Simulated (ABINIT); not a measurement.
# The band structure of RbBr

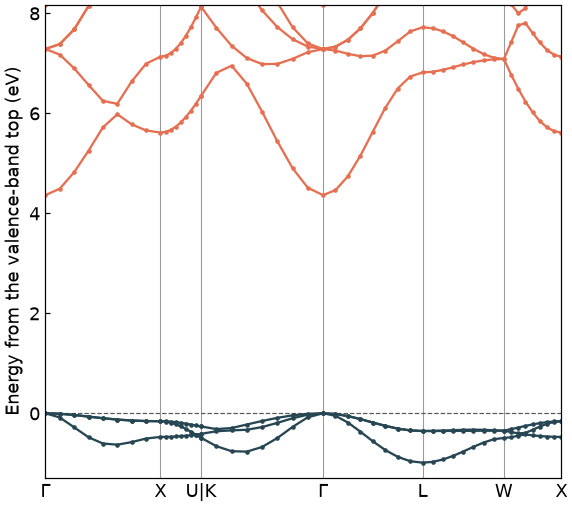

RbBr in the cubic space group Fm3̄m, a = 6.854 Å. These bands were computed with PBE in ABINIT (a plane-wave cutoff of 517 eV). Dots are the computed points. Zero is the top of the valence band.

Both band edges lie at Γ on this path. The gap is 4.36 eV and direct on this path, to within 0.01 eV. The top valence bands (3 of them) reach down to −1.0 eV. PBE as a rule gives too small a gap, so the measured one is probably larger. The run leaves out spin–orbit coupling, which splits some of these bands by up to a few tenths of an eV.

```
point  highest filled (eV)  lowest empty (eV)  difference (eV)
    Γ                 0.00               4.36             4.36
    X                −0.16               5.62             5.77
    U                −0.26               6.35             6.61
    K                −0.26               6.35             6.61
    L                −0.35               6.82             7.17
    W                −0.35               7.09             7.43
```

Wall times in the study that this comes from, which may hold more runs than are used here (ABINIT, PBE, RbBr, 2 atoms, cutoff 19 Ha), all on 4 MPI ranks of Arm Neoverse V2, shared host:

| run | k-mesh | wall time |
| --- | --- | --- |
| SCF | 6×6×6 | 4.4 s |
| bands | – | 6.7 s |

Each time is that of one step. Some steps read the files of earlier runs, which need not all be listed here.
